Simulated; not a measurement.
# AlP: what the settings do to the optical spectrum

Aim: to see which settings the spectrum of AlP depends on, and what each costs. The cell comes from an older database entry, whose edges can differ from later determinations, mostly by under a per cent.

Main program and level: unnamed code; DFT, PBE, plane-wave PAW, default files, scalar-relativistic, independent-particle optical response without local fields.

The database entry behind the starting cell differs from later determinations by our own check (0.1 to 0.3 % short, probably kX units), so it need not match the best structure at ambient conditions.

In doubt: masses and optical values from hybrid runs of this build are listed as unsure, which bears on optical spectra.

## Step 1: Starting point

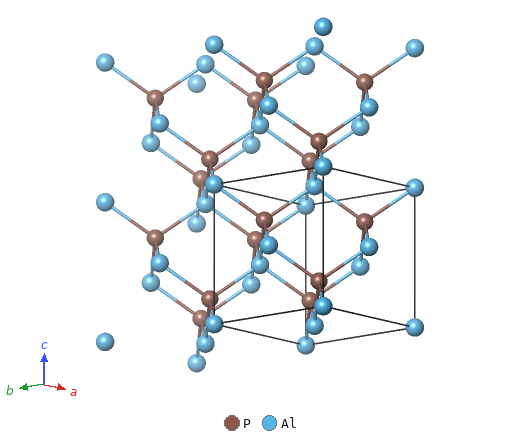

The starting structure, seen from a free direction (phosphorus brown, aluminium blue). 1×2×2 cells are drawn. This picture shows the conventional cell, with its axes. Bonds to atoms that aren't drawn are left out. Some periodic images of atoms are drawn too.

## Step 2: Spectrum

With the density converged, the vertical transitions are summed over the zone.

Contents of input.yaml:

```yaml
crystal:
  lattice:
    - [0.0, 2.7255, 2.7255]
    - [2.7255, 0.0, 2.7255]
    - [2.7255, 2.7255, 0.0]
  atoms:
    - { symbol: P, position: [0.75, 0.75, 0.75] }
    - { symbol: Al, position: [0.0, 0.0, 0.0] }
kpoints:
  mp_grid: { grid: [7, 7, 7] }
scf:
  occupations: { method: fixed }
hamiltonian:
  xc: pbe
  pseudopotentials: { kind: paw }
output:
  optics:
    e_range: [0, 20]
    de: 0.05
    sigma: 0.1
    nscf_kmesh: { grid: [8, 8, 8] }
    bands: { spectra_wanted_up_to: 20 }
```

Run with:

```bash
$ dft run input.yaml --threads 4 --pin off --max-ram 8192MiB --backend cpu --events-out ev --progress --plain --runs-dir out
```

Numbers of over 12 decimals in the logs are rounded to 6 here.

The log of the run:

```text
[...]
Crystal: 2 atoms, lattice volume = 40.492 Å³
Basis set: ecut = 420 eV, 749 PW (Γ)
Bands: 8, of which v1, the nominal top of the filled ones, is band 4 counted from 1 (3 counted from 0)
[...]
Space group: F-43m (ITA 216), of the structure as read, at distance tolerance 3.4e-5 Å
k-points: 20 of 343 (time reversal used)
[...]
preconditioner: auto → none  [insulator: Δε(μ)=1.686 eV  Ē_g=9.996 eV  n_scr=8 (ndim 8)  ℏωp=16.5 eV  f_vac=0.000  ε∞_Penn≈3.7]
[...]
SCF 1 converged in 7 iterations: F = -1294.430770 eV  dr2 = 4.65e-12
[...]
SCF converged after 7 iterations
Free energy (F): -1294.430770 eV
[...]
Fermi energy:    5.093856 eV
[...]
(head of the table of spectra)
# eps_inf(xx yy zz) = 8.704190 8.704190 8.704190
# eps_inf_bands = all
# eps_inf_summed_bands(xx yy zz) = 8.696510 8.696510 8.696510
# eps_inf_completed(xx yy zz) = 8.704190 8.704190 8.704190
# k_sum = mesh_cells
# eps2_relative_error = 0.0020
# eps_inf_relative_error = 0.0037
# f_sum_n_eff(xx yy zz) = 7.059218 7.059218 7.059218 of n_electrons = 8.000000
# f_sum_n_eff_momentum_only(xx yy zz) = 8.377045 8.377045 8.377045
# n_bands = 23
# n_bands_set_by = photon_energy
# valid_up_to_ev = 26.102974
# evaluated_top_ev = 41.450000
# all_electron_strengths = true
# band_completion = completed
# lanczos_steps = 8
# wanted_up_to_ev = 20.000000
# change_inside_cells = 0.0004 (estimated)
```

The job ended after 2.2 s (4 threads of Intel Xeon Platinum 8375C at 2.90GHz (Ice Lake), shared host; peak memory 0.52 GiB; 7.3 s of CPU time).

This step gave:

- electronic dielectric constant ε∞, mean over x, y and z (by symmetry where fewer were run): 8.704
- absorption onset, first axis (α over 10⁴ cm⁻¹, or the direct gap if that lies higher): 3.413 eV
- main peak of Im epsilon, first axis: 4.536 eV
- centre of weight of the strongest loss peak in the window: 17.03 eV
- photocurrent from vertical transitions in a film 500 nm thick on a perfect mirror (two passes), AM1.5G, no front reflection, all carriers collected: 0.6009 mA/cm²
- least direct gap on the mesh: 3.350 eV
- bands summed: 23
- spectra valid up to: 26.10 eV
- program's estimate of the k-sum error in Im epsilon: 0.2 %
- electrons in the f-sum: 7.059

The Im ε, any direction has structure finer than the step of the table below, so its rows give means over 2 eV, whole bins alone (the curve runs from 0 to 20 eV). Peaks (eV: height): 4.5: 40.3, 5.5: 18.9.

The Im ε, any direction by photon energy; means over each step:

```csv
photon energy (eV),"Im ε, any direction"
2,0
4,15.6
6,10.6
8,3.26
10,1.27
12,0.512
14,0.278
16,0.201
18,0.105
```

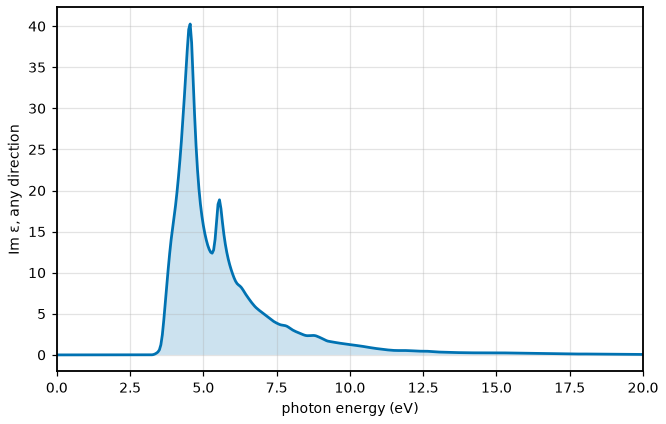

Im ε, any direction against photon energy.

## Step 3: Base functional on a coarse mesh, 7×7×7

To tell the functional's effect from that of the sum over k, the base functional is repeated as a sum at the points of a coarse mesh.

input.yaml, the sections that differ from step 2:

```yaml
kpoints:
  mp_grid: { grid: [5, 5, 5] }
scf:
  occupations: { method: fixed }
  n_extra_bands: 12
output:
  optics:
    e_range: [0, 12]
    de: 0.05
    sigma: 0.2
    nscf_kmesh: { grid: [7, 7, 7] }
    kdotp_interpolation: "off"
    bands: scf
# crystal, hamiltonian: as in step 2
```

The log of the run:

```text
[...]
Crystal: 2 atoms, lattice volume = 40.492 Å³
Basis set: ecut = 420 eV, 749 PW (Γ)
Bands: 16, of which v1, the nominal top of the filled ones, is band 4 counted from 1 (3 counted from 0)
[...]
k-points: 10 of 125 (time reversal used)
[...]
SCF 1 converged in 7 iterations: F = -1294.405855 eV  dr2 = 9.99e-12
[...]
SCF converged after 7 iterations
Free energy (F): -1294.405855 eV
[...]
Fermi energy:    5.106042 eV
[...]
(head of the table of spectra)
# eps_inf(xx yy zz) = 9.140026 9.140026 9.140026
# eps_inf_bands = summed_by_request
# eps_inf_summed_bands(xx yy zz) = 9.140026 9.140026 9.140026
# k_sum = mesh_points (output.optics.kdotp_interpolation: off)
# eps_inf_relative_error = 0.0707
# f_sum_n_eff(xx yy zz) = 7.050880 7.050880 7.050880 of n_electrons = 8.000000
# f_sum_n_eff_momentum_only(xx yy zz) = 8.326766 8.326766 8.326766
# n_bands = 16
# valid_up_to_ev = 18.147897
# evaluated_top_ev = 36.300000
# all_electron_strengths = true
```

Run time: 0.85 s. Hardware: 4 threads; peak memory 0.33 GiB.

This step gave:

* electronic dielectric constant ε∞, mean over x, y and z (by symmetry where fewer were run): 9.140
* least direct gap on the mesh: 3.348 eV
* bands summed: 16
* spectra valid up to: 18.15 eV
* electrons in the f-sum: 7.051

The sum runs over mesh points 0.29 Å⁻¹ apart with no interpolation, so peaks are partly noise of the mesh and static values carry its error.

The runs together. Im ε against photon energy; read off at these points:

```csv
photon energy (eV),base run,"base functional on a coarse mesh, 7×7×7"
2.0,0,0
3.0,0,0.0581
4.0,16.7,17.4
4.5,39.6,46.6
4.6,38.0,40.7
5.0,15.7,6.85
5.6,17.8,14.0
6.0,9.83,12.5
7.0,5.16,6.72
8.0,3.13,2.02
9.0,2.08,2.22
10.0,1.25,0.950
11.0,0.730,0.608
12.0,0.521,0.551
13.0,0.352,-
14.0,0.257,-
15.0,0.256,-
16.0,0.198,-
17.0,0.144,-
18.0,0.112,-
19.0,0.0712,-
20.0,0.0562,-
```

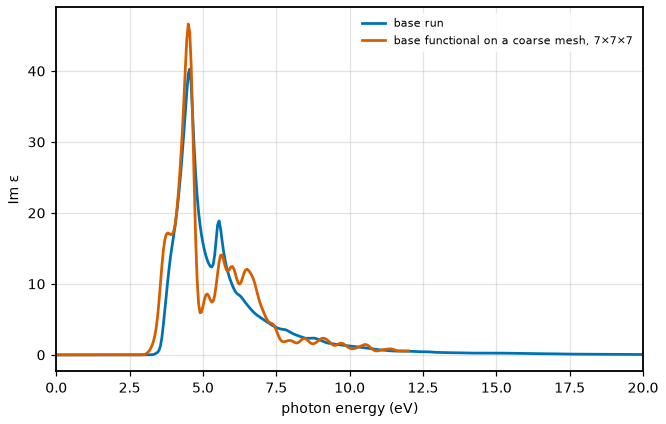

Im ε, plotted against photon energy.

ε∞ goes from 8.70 to 9.14 and the least direct gap stays at 3.35 eV, in 39 % of the base run's time. The lines are 0.2 eV wide here and 0.1 eV there, which moves peaks by itself. This run lacks the estimate for the higher bands; the summed bands alone gave 8.70 in the other.

## Step 4: Hybrid HSE06

With a share of exact exchange the empty bands move up; the electron-hole attraction is still left out at this level.

This step: DFT, HSE06, plane-wave PAW, default files, scalar-relativistic, independent-particle optical response without local fields.

input.yaml, as its differences from that of step 3:

```diff
@@ -14,3 +14,3 @@
 hamiltonian:
-  xc: pbe
+  xc: hse06
   pseudopotentials: { kind: paw }
@@ -22,3 +22,2 @@
     nscf_kmesh: { grid: [7, 7, 7] }
-    kdotp_interpolation: "off"
     bands: scf
```

The log of the run:

```text
[...]
Crystal: 2 atoms, lattice volume = 40.492 Å³
Basis set: ecut = 420 eV, 749 PW (Γ)
Bands: 16, of which v1, the nominal top of the filled ones, is band 4 counted from 1 (3 counted from 0)
[...]
k-points: 10 of 125 (time reversal used)
[...]
SCF 3 converged in 5 iterations: F = -1295.421548 eV  dr2 = 5.04e-12
[...]
Free energy (F): -1295.421548 eV
[...]
Fermi energy:    4.623466 eV
[...]
(head of the table of spectra)
# eps_inf(xx yy zz) = 7.172865 7.172865 7.172865
# eps_inf_bands = summed_by_request
# eps_inf_summed_bands(xx yy zz) = 7.172865 7.172865 7.172865
# k_sum = mesh_points (a hybrid's exchange is known at the k-points alone)
# f_sum_n_eff(xx yy zz) = 8.014306 8.014306 8.014306 of n_electrons = 8.000000
# f_sum_n_eff_momentum_only(xx yy zz) = 7.255947 7.255947 7.255947
# n_bands = 16
# valid_up_to_ev = 11.597197
# loss_band_truncation_warned_of = loss_summed_bands_xx loss_summed_bands_yy loss_summed_bands_zz
# evaluated_top_ev = 39.250000
# all_electron_strengths = true
```

The job ended after 56 s (4 threads; peak memory 0.72 GiB).

This step gave:

* electronic dielectric constant ε∞, mean over x, y and z (by symmetry where fewer were run): 7.173
* least direct gap on the mesh: 4.302 eV
* spectra valid up to: 11.60 eV
* electrons in the f-sum: 8.014

The sum runs over mesh points 0.29 Å⁻¹ apart with no interpolation, so peaks are partly noise of the mesh and static values carry its error.

The runs together. Im ε against photon energy; read off at these points:

```csv
photon energy (eV),yardstick,hybrid HSE06
2.0,0,0
3.0,0.0581,0
4.0,17.4,0.0939
4.5,46.6,8.88
5.0,6.85,16.0
5.5,11.5,39.3
5.6,14.0,31.3
6.0,12.5,6.01
7.0,6.72,11.4
8.0,2.02,7.22
9.0,2.22,1.67
10.0,0.950,1.27
11.0,0.608,1.78
12.0,0.551,-
```

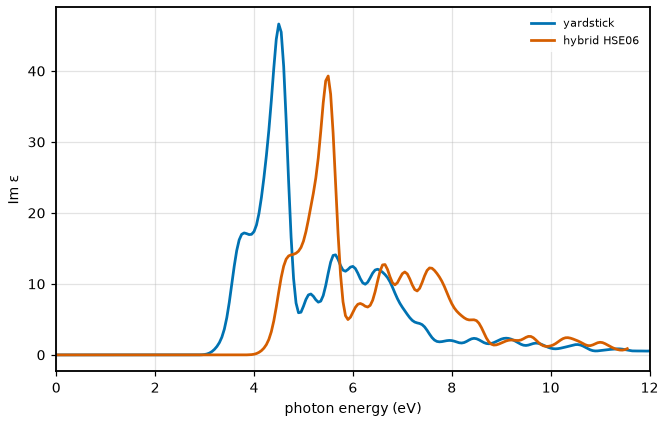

Im ε against photon energy.

Against “base functional on a coarse mesh, 7×7×7”: ε∞ goes from 9.14 to 7.17 and the least direct gap goes from 3.35 to 4.30 eV, at 66 times that run's time.

## Step 5: Functional LDA

Another local or semilocal functional on the same cell shows how much of the result is the choice of functional.

This step: DFT, LDA, plane-wave PAW, default files, scalar-relativistic, independent-particle optical response without local fields.

Contents of input.yaml:

```yaml
crystal:
  lattice:
    - [0.0, 2.7255, 2.7255]
    - [2.7255, 0.0, 2.7255]
    - [2.7255, 2.7255, 0.0]
  atoms:
    - { symbol: P, position: [0.75, 0.75, 0.75] }
    - { symbol: Al, position: [0.0, 0.0, 0.0] }
kpoints:
  mp_grid: { grid: [7, 7, 7] }
scf:
  occupations: { method: fixed }
hamiltonian:
  xc: lda
  pseudopotentials: { kind: paw }
output:
  optics:
    e_range: [0, 20]
    de: 0.05
    sigma: 0.1
    nscf_kmesh: { grid: [8, 8, 8] }
    bands: { spectra_wanted_up_to: 20 }
```

The log of the run:

```text
[...]
Crystal: 2 atoms, lattice volume = 40.492 Å³
Basis set: ecut = 420 eV, 749 PW (Γ)
Bands: 8, of which v1, the nominal top of the filled ones, is band 4 counted from 1 (3 counted from 0)
[...]
k-points: 20 of 343 (time reversal used)
[...]
SCF 1 converged in 7 iterations: F = -1240.038243 eV  dr2 = 3.87e-12
[...]
SCF converged after 7 iterations
Free energy (F): -1240.038243 eV
[...]
Fermi energy:    4.914839 eV
[...]
(head of the table of spectra)
# eps_inf(xx yy zz) = 9.120292 9.120292 9.120292
# eps_inf_bands = all
# eps_inf_summed_bands(xx yy zz) = 9.112517 9.112517 9.112517
# eps_inf_completed(xx yy zz) = 9.120292 9.120292 9.120292
# k_sum = mesh_cells
# eps2_relative_error = 0.0020
# eps_inf_relative_error = 0.0037
# f_sum_n_eff(xx yy zz) = 7.032889 7.032889 7.032889 of n_electrons = 8.000000
# f_sum_n_eff_momentum_only(xx yy zz) = 8.399047 8.399047 8.399047
# n_bands = 23
# n_bands_set_by = photon_energy
# valid_up_to_ev = 25.730911
# evaluated_top_ev = 41.100000
# all_electron_strengths = true
# band_completion = completed
# lanczos_steps = 8
# wanted_up_to_ev = 20.000000
# change_inside_cells = 0.0004 (estimated)
```

The job ended after 2.1 s (4 threads; peak memory 0.51 GiB; 7.2 s of CPU time).

This step gave:

* electronic dielectric constant ε∞, mean over x, y and z (by symmetry where fewer were run): 9.120
* absorption onset, first axis (α over 10⁴ cm⁻¹, or the direct gap if that lies higher): 3.217 eV
* main peak of Im epsilon, first axis: 4.420 eV
* centre of weight of the strongest loss peak in the window: 16.92 eV
* photocurrent from vertical transitions in a film 500 nm thick on a perfect mirror (two passes), AM1.5G, no front reflection, all carriers collected: 1.041 mA/cm²
* least direct gap on the mesh: 3.148 eV
* bands summed: 23
* spectra valid up to: 25.73 eV
* electrons in the f-sum: 7.033

The Im ε has structure finer than the step of the table below, so its rows give means over 2 eV, whole bins alone (the curve runs from 0 to 20 eV). Peaks (eV: height): base run 4.5: 40.3, 5.5: 18.9; functional LDA 4.4: 41.1, 5.5: 18.9.

The runs together. Table of Im ε by photon energy; means over each step:

```csv
photon energy (eV),base run,functional LDA
2,0,4.3e-5
4,15.6,17.2
6,10.6,10.1
8,3.26,3.08
10,1.27,1.20
12,0.512,0.485
14,0.278,0.269
16,0.201,0.191
18,0.105,0.102
```

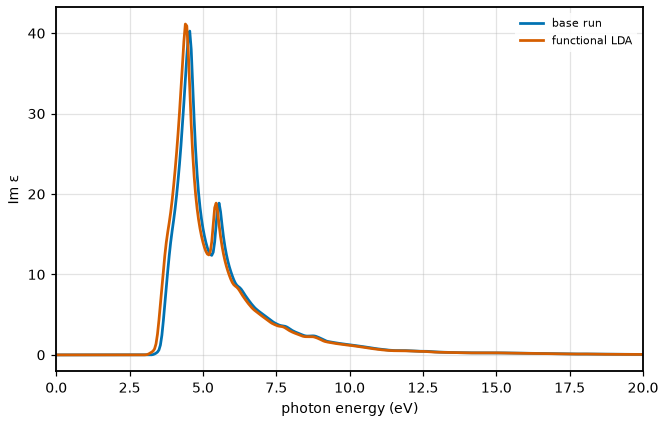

Im ε, plotted against photon energy.

ε∞ goes from 8.70 to 9.12, the least direct gap goes from 3.35 to 3.15 eV, the onset goes from 3.41 to 3.22 eV and the main peak goes from 4.54 to 4.42 eV, at about the same cost.

## Step 6: Runs side by side

Times are for 4 threads of Intel Xeon Platinum 8375C at 2.90GHz (Ice Lake), shared host. Results by setting:

```csv
no.,run,"electronic dielectric constant ε∞, mean over x, y and z (by symmetry where fewer were run)",least direct gap on the mesh (eV),time,memory (GiB)
1,spectrum,8.704,3.350,2.2 s,0.52
2,"base functional on a coarse mesh, 7×7×7 (k not converged)",9.140,3.348,0.85 s,0.33
3,hybrid HSE06 (k not converged),7.173,4.302,56 s,0.72
4,functional LDA,9.120,3.148,2.1 s,0.51
```

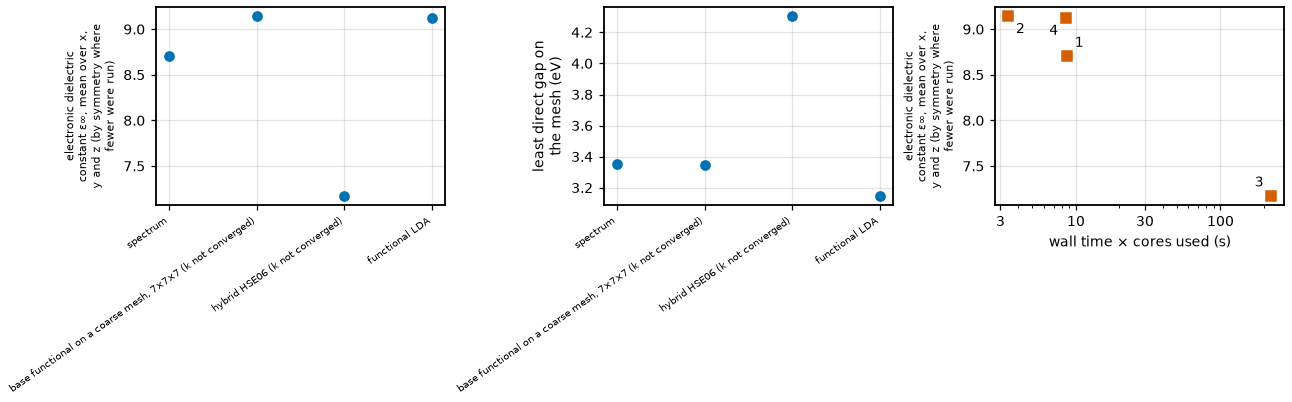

The series as plots; the last panel sets the first result against cost, with the runs numbered as in the table.

## Step 7: Results

```yaml
electronic_dielectric_constant_eps_infinity_mean_over_x_y_and_z_by_symmetry_where_fewer_were_run_independent_particles: 8.70
absorption_onset_first_axis_alpha_over_1e4_cm_minus1_or_the_direct_gap_if_that_lies_higher: 3.41 eV
main_peak_of_im_epsilon_first_axis: 4.54 eV
centre_of_weight_of_the_strongest_loss_peak_in_the_window_first_axis: 17.0 eV
photocurrent_from_vertical_transitions_in_a_film_500_nm_thick_on_a_perfect_mirror_two_passes_am1p5g_no_front_reflection_all_carriers_collected: 0.601 mA/cm²
```

In words: ε∞ moves most in “hybrid HSE06, against base functional on a coarse mesh, 7×7×7” (-22 %) and “functional LDA” (+5 %). The absorption coefficient passes 10⁴ cm⁻¹ at 3.41 eV, in the ultraviolet, so the visible is passed. Across the runs of step 6 the electronic dielectric constant ε∞, mean over x, y and z (by symmetry where fewer were run) runs from 7.17 (hybrid HSE06 (k not converged)) to 9.14 (base functional on a coarse mesh, 7×7×7 (k not converged)), while the wall time spans a factor of 66. Excitons and phonon-assisted transitions are missing, and so are local fields; PBE gaps are as a rule too small, which pulls the onset down and ε∞ up. In the base run ε includes the program's bounded estimate of what the bands above those summed add.

[Logs are printed without paths, hosts, clocks, repeated set-up lines and the standing remarks that a program may print on its own settings, such as how far it seeks lower states.]

[Hosts, paths, dates, database ids (printed as entryN), source tags and the programs' standing remarks are cut or masked in the printed files.]
